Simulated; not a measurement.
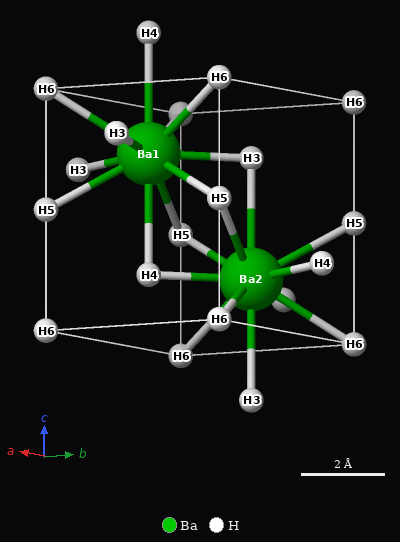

The structure of run A (ball-and-stick view of the cell of the calculation, seen at an oblique angle; bonded neighbours outside the cell are drawn too; atoms are numbered from 1 in the order of the input). An atom can appear more than once, as a periodic image.

**What a change does: geometry relaxation on BaH$_{2}$**

System: BaH$_{2}$ (6 atoms in the cell).
Method of run A: DFT, r2SCAN, plane waves, PAW, no spin polarisation.

The structure derives from a Materials Project entry. The geometry comes from this level: PBE. Text and figures count atoms from 1; the logs count them from 0 in places.

**Input, run A**
```yaml
crystal:
  lattice:
    - [4.4372174841, 0.0, 0.0]
    - [-2.2186087421, 3.8427430634, 0.0]
    - [0.0, 0.0, 6.0298852016]
  atoms:
    - { symbol: Ba, position: [0.6666666667, 0.3333333333, 0.75] }
    - { symbol: Ba, position: [0.3333333333, 0.6666666667, 0.25] }
    - { symbol: H, position: [0.3333333333, 0.6666666667, 0.75] }
    - { symbol: H, position: [0.6666666667, 0.3333333333, 0.25] }
    - { symbol: H, position: [0.0, 0.0, 0.5] }
    - { symbol: H, position: [0.0, 0.0, 0.0] }
kpoints:
  mp_grid: { grid: [6, 6, 4] }
hamiltonian:
  xc: r2scan
scf:
  occupations: { method: fermi_dirac, width: 0.02 }
relax:
  f_tol: 0.005
  cell: {}
output:
  write_density: true
  write_potential: true
  elf: true
  volumetric_format: npy
```

Launched with:
```bash
dft run input.yaml --threads 4 --pin off --max-ram 5529MiB --backend cpu --events-out ev --progress --plain --runs-dir out
```

Hardware: 4 threads of Arm Neoverse V2, 24 GiB of memory available, shared host.

**Output, shortened to warnings, some set-up lines, iterations and results (run A)**
```
Basis set: ecut = 500 eV, 2571 PW (Γ), exchange–correlation on 144×144×180 points (64 copies of the dense FFT grid, shifted against one another)
Symmetry: 24 space group operations
k-points: 21 of 144
Initial density: superposition of atomic densities (neutral atoms: chi_scale 0, normalization atom), corrected by the library's trained network
[...]
SCF iter   1: F=—  HF=-11996.298039 eV  |F-HF|=—  |Δ(HF+E_count)|=         —  Δρ=5.47e-3  dr2=4.51e-2  dr2_τ=7.88e-3  ethr=1.77e-3  ⟨swp⟩=8.1  Hψ=2509  notcnv=0
SCF iter   2: F=—  HF=-11996.403632 eV  |F-HF|=—  |Δ(HF+E_count)|=   1.06e-1  Δρ=2.91e-3  dr2=1.31e-2  dr2_τ=3.36e-4  ethr=1.88e-4  ⟨swp⟩=3.0  Hψ=932  notcnv=0  defer=36
SCF iter   3: F=—  HF=-11996.400500 eV  |F-HF|=—  |Δ(HF+E_count)|=   3.13e-3  Δρ=9.08e-4  dr2=6.10e-4  dr2_τ=3.77e-5  ethr=5.45e-5  ⟨swp⟩=3.1  Hψ=720  notcnv=0  defer=36
SCF iter   4: F=—  HF=-11996.400536 eV  |F-HF|=—  |Δ(HF+E_count)|=   3.57e-5  Δρ=2.41e-4  dr2=3.45e-5  dr2_τ=3.22e-6  ethr=2.54e-6  ⟨swp⟩=2.0  Hψ=515  notcnv=0  defer=36
SCF iter   5: F=—  HF=-11996.400556 eV  |F-HF|=—  |Δ(HF+E_count)|=   2.04e-5  Δρ=3.50e-5  dr2=1.45e-6  dr2_τ=4.25e-8  ethr=1.44e-7  ⟨swp⟩=3.0  Hψ=605  notcnv=0  defer=36
[... 10 lines ...]
SCF iter   2: F=—  HF=-11996.400950 eV  |F-HF|=—  |Δ(HF+E_count)|=   1.08e-8  Δρ=5.40e-6  dr2=1.95e-8  dr2_τ=1.83e-9  ethr=1.99e-10  ⟨swp⟩=2.1  Hψ=610  notcnv=0
SCF iter   3: F=—  HF=-11996.400950 eV  |F-HF|=—  |Δ(HF+E_count)|=   2.94e-8  Δρ=7.58e-7  dr2=2.46e-10  dr2_τ=6.80e-11  ethr=8.12e-11  ⟨swp⟩=2.0  Hψ=583  notcnv=0
SCF iter   4: F=-11996.400950 eV  HF=-11996.400950 eV  |F-HF|=1.46e-11  |Δ(HF+E_count)|=  2.07e-10  Δρ=2.12e-7  dr2=2.05e-11  dr2_τ=4.27e-12  ethr=1.00e-12  ⟨swp⟩=6.6  …
SCF 3 converged in 4 iterations: F = -11996.400950 eV  dr2 = 2.05e-11
relax step   3: F+E_penalty+E_count = -11996.40095045 eV  Δ(F+E_penalty+E_count) = +6.405e-5 eV  max|allowed force component| = 3.701e-17 eV/Å  Δτ_max = 0.0000 Å  P = +0.017 …
basis re-selected at this cell: Δ(F+E_penalty+E_count) = +6.405e-5 eV, ΔP = -0.000 GPa vs the last step (what re-selecting the basis moved, of the pressure what is left beyond the Pulay correction that the steps carried, after the strain that the cell walked since its last selection, with what the …
SCF converged after 4 iterations
Free energy (F): -11996.400950 eV
Harris-Foulkes:  -11996.400950 eV  (|F-HF|=1.46e-11)
Internal energy: -11996.400950 eV  (E = F + TS)
E sigma→0 (E₀):  -11996.400950 eV
Fermi energy:    7.178419 eV
--- Per-component energies (eV) ---
  E_band       = -127.939640
  E_kinetic    = 391.286499
  E_local      = -582.796598  (includes V_loc(G=0)·N_el)
  E_nonlocal   = 116.697704
  E_hartree    = 175.147731
  E_xc         = -351.876813
  E_vxc        = -346.541791  (∫ρ·V_xc dr)
  E_paw        = -10505.008812  (= ΣΔE_a)
  E_vpaw       = -72.995581  (= ΣTr[D̂ρ^β])
  E_aug_tail   = -0.001684  (compensation charges beyond the density's cutoff)
  E_vtau       = 16.116393  (kinetic-family band-sum trace: ∫τ·v_τ [+ j·A + Jᵃ·Aᵃ] dr)
  E_ewald      = -1239.989809
  E_core_change = 0.140832  (= ΣΔE_core)
  E_smearing   = -0.000000  (= −TS)
  E_closure    = 0.000000  (closes the sum)
  Σ components = -11996.400950   (vs F -11996.400950, Δ=0.00e0)
--- Forces (eV/Å), atoms counted from 1 ---
  atom   1  Ba    -0.00000000    -0.00000000     0.00000000
  atom   2  Ba     0.00000000     0.00000000    -0.00000000
  atom   3  H     -0.00000000    -0.00000000     0.00000000
  atom   4  H      0.00000000     0.00000000    -0.00000000
  atom   5  H      0.00000000    -0.00000000     0.00000000
  atom   6  H      0.00000000     0.00000000    -0.00000000
  max |Σ_I F_I| component: 1.31e-31 eV/Å
--- Stress (GPa, compression-positive) ---
        0.044527      -0.000000       0.000000
       -0.000000       0.044527       0.000000
        0.000000       0.000000      -0.037491
  P = ⅓ Tr σ = 0.0172 GPa (0.172 kbar)
--- Relaxed structure (2 steps of the walk, 2 accepted, 1 SCFs on fresh bases) ---
  F+E_penalty+E_count = -11996.40095045 eV   max|allowed force component| = 3.701e-17 eV/Å   (the final SCF, on the basis selected at the relaxed cell)
  cell:  # Å, volume = 102.3196 Å³
    - [4.436523561436576, 2.8862867524452017e-11, 0.0]
    - [-2.2182617807432847, 3.8421421086778555, 0.0]
[...]
```

Run B used a changed input.

**The two runs side by side**

| quantity | run A | run B |
| --- | --- | --- |
| outcome | converged | converged |
| free energy per atom (eV) | −1999.4002 | −1965.1629 |
| gap on the mesh (eV) | 2.28 | 1.70 |
| pressure (GPa) | 0.02 | 0.00 |
| volume per atom (Å³) | 17.05 | 16.07 |
| largest force (eV/Å) | 0.000 | 0.000 |
| SCF iterations | 14 | 31 |
| irreducible k-points | 21 | 21 |
| wall time (shared host) | 5.1 s | 4.8 s |

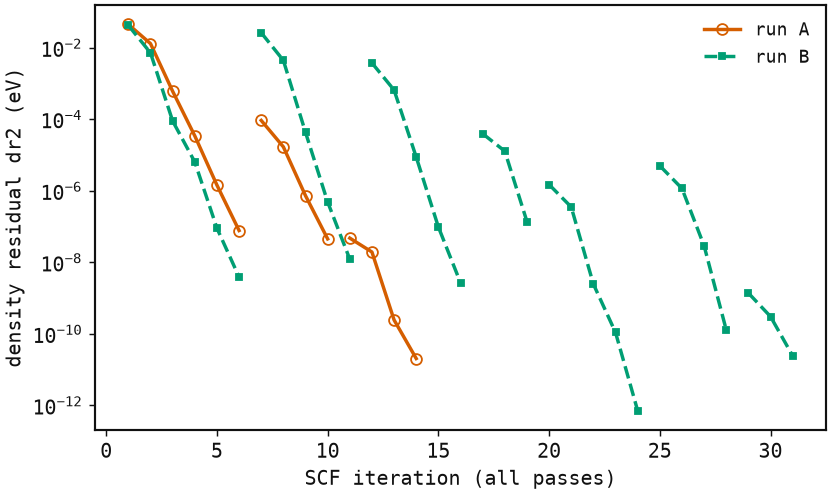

Convergence of the two runs: density residual dr2 against the SCF iteration. A break in a curve parts two SCF passes. Run A takes 14 iterations in all, and run B takes 31.

Which change of the input explains these differences?

The change (lines with − go, lines with + come):
```diff
-  xc: r2scan
+  xc: pbesol
```

The total energies belong to different methods, so their difference says nothing on which is more stable or more accurate. The gap on the mesh goes from 2.28 to 1.70 eV. The volume per atom goes from 17.05 to 16.07 Å³. The functional changes from r2SCAN to PBEsol. The SCF takes 31 iterations over all geometry steps against 14. The default cutoff goes from 500 to 420 eV with the change.

**Output, shortened to warnings, some set-up lines, iterations and results (run B)**
```
Basis set: ecut = 420 eV, 2043 PW (Γ), exchange–correlation on 60×60×90 points (8 copies of the dense FFT grid, shifted against one another)
Symmetry: 24 space group operations
k-points: 21 of 144
Initial density: superposition of atomic densities (neutral atoms: chi_scale 0, normalization atom), corrected by the library's trained network
[...]
SCF iter   1: F=—  HF=-11790.947452 eV  |F-HF|=—  |Δ(HF+E_count)|=         —  Δρ=6.96e-3  dr2=4.24e-2  ethr=1.77e-3  ⟨swp⟩=8.5  Hψ=2533  notcnv=0
SCF iter   2: F=—  HF=-11790.937805 eV  |F-HF|=—  |Δ(HF+E_count)|=   9.65e-3  Δρ=2.85e-3  dr2=7.22e-3  ethr=1.77e-4  ⟨swp⟩=2.4  Hψ=662  notcnv=0  defer=31
SCF iter   3: F=—  HF=-11790.936315 eV  |F-HF|=—  |Δ(HF+E_count)|=   1.49e-3  Δρ=3.17e-4  dr2=8.98e-5  ethr=3.01e-5  ⟨swp⟩=2.0  Hψ=505  notcnv=0  defer=34
SCF iter   4: F=—  HF=-11790.936358 eV  |F-HF|=—  |Δ(HF+E_count)|=   4.30e-5  Δρ=8.73e-5  dr2=6.43e-6  ethr=3.74e-7  ⟨swp⟩=2.3  Hψ=505  notcnv=0  defer=34
SCF iter   5: F=-11790.936363 eV  HF=-11790.936363 eV  |F-HF|=6.64e-8  |Δ(HF+E_count)|=   5.37e-6  Δρ=9.63e-6  dr2=9.06e-8  ethr=2.68e-8  ⟨swp⟩=2.5  Hψ=532  notcnv=0  defer=34
[... 35 lines ...]
SCF iter   1: F=—  HF=-11790.977113 eV  |F-HF|=—  |Δ(HF+E_count)|=         —  Δρ=3.36e-6  dr2=1.39e-9  ethr=3.06e-7  ⟨swp⟩=3.4  Hψ=3531  notcnv=0
SCF iter   2: F=—  HF=-11790.977116 eV  |F-HF|=—  |Δ(HF+E_count)|=   2.69e-6  Δρ=1.70e-6  dr2=3.06e-10  ethr=5.80e-12  ⟨swp⟩=3.4  Hψ=891  notcnv=0
SCF iter   3: F=-11790.977116 eV  HF=-11790.977116 eV  |F-HF|=1.15e-10  |Δ(HF+E_count)|=   2.30e-9  Δρ=3.90e-7  dr2=2.44e-11  ethr=1.00e-12  ⟨swp⟩=5.3  Hψ=1881  notcnv=0
SCF 7 converged in 3 iterations: F = -11790.977116 eV  dr2 = 2.44e-11
relax step   7: F+E_penalty+E_count = -11790.97711579 eV  Δ(F+E_penalty+E_count) = +5.334e-5 eV  max|allowed force component| = 4.626e-17 eV/Å  Δτ_max = 0.0000 Å  P = -0.002 …
basis re-selected at this cell: Δ(F+E_penalty+E_count) = +5.334e-5 eV, ΔP = -0.000 GPa vs the last step (what re-selecting the basis moved, of the pressure what is left beyond the Pulay correction that the steps carried, after the strain that the cell walked since its last selection, with what the …
SCF converged after 3 iterations
Free energy (F): -11790.977116 eV
Harris-Foulkes:  -11790.977116 eV  (|F-HF|=1.15e-10)
Internal energy: -11790.977116 eV  (E = F + TS)
E sigma→0 (E₀):  -11790.977116 eV
Fermi energy:    7.589887 eV
--- Per-component energies (eV) ---
  E_band       = -102.387077
  E_kinetic    = 390.746232
  E_local      = -553.276575  (includes V_loc(G=0)·N_el)
  E_nonlocal   = 121.780818
  E_hartree    = 166.562872
  E_xc         = -370.137122
  E_vxc        = -318.685769  (∫ρ·V_xc dr)
  E_paw        = -10282.626324  (= ΣΔE_a)
  E_vpaw       = -76.073153  (= ΣTr[D̂ρ^β])
  E_aug_tail   = -0.004355  (compensation charges beyond the density's cutoff)
  E_ewald      = -1264.325528
  E_core_change = 0.302866  (= ΣΔE_core)
  E_smearing   = -0.000000  (= −TS)
  E_closure    = -0.000000  (closes the sum)
  Σ components = -11790.977116   (vs F -11790.977116, Δ=0.00e0)
--- Forces (eV/Å), atoms counted from 1 ---
  atom   1  Ba     0.00000000    -0.00000000     0.00000000
  atom   2  Ba     0.00000000     0.00000000     0.00000000
  atom   3  H     -0.00000000    -0.00000000     0.00000000
  atom   4  H      0.00000000     0.00000000     0.00000000
  atom   5  H     -0.00000000    -0.00000000     0.00000000
  atom   6  H      0.00000000     0.00000000    -0.00000000
  max |Σ_I F_I| component: 4.92e-18 eV/Å
--- Stress (GPa, compression-positive) ---
       -0.000025      -0.000000       0.000000
       -0.000000      -0.000025       0.000000
        0.000000       0.000000      -0.004866
  P = ⅓ Tr σ = -0.0016 GPa (-0.016 kbar)
--- Relaxed structure (5 steps of the walk, 5 accepted, 2 SCFs on fresh bases) ---
  F+E_penalty+E_count = -11790.97711579 eV   max|allowed force component| = 4.626e-17 eV/Å   (the final SCF, on the basis selected at the relaxed cell)
  cell:  # Å, volume = 96.4479 Å³
    - [4.3841138873870396, 2.8521904778524155e-11, 0.0]
    - [-2.1920569437182214, 3.796753999547066, 0.0]
    - [0.0, 0.0, 5.794266251468232]
  atoms:
[...]
```
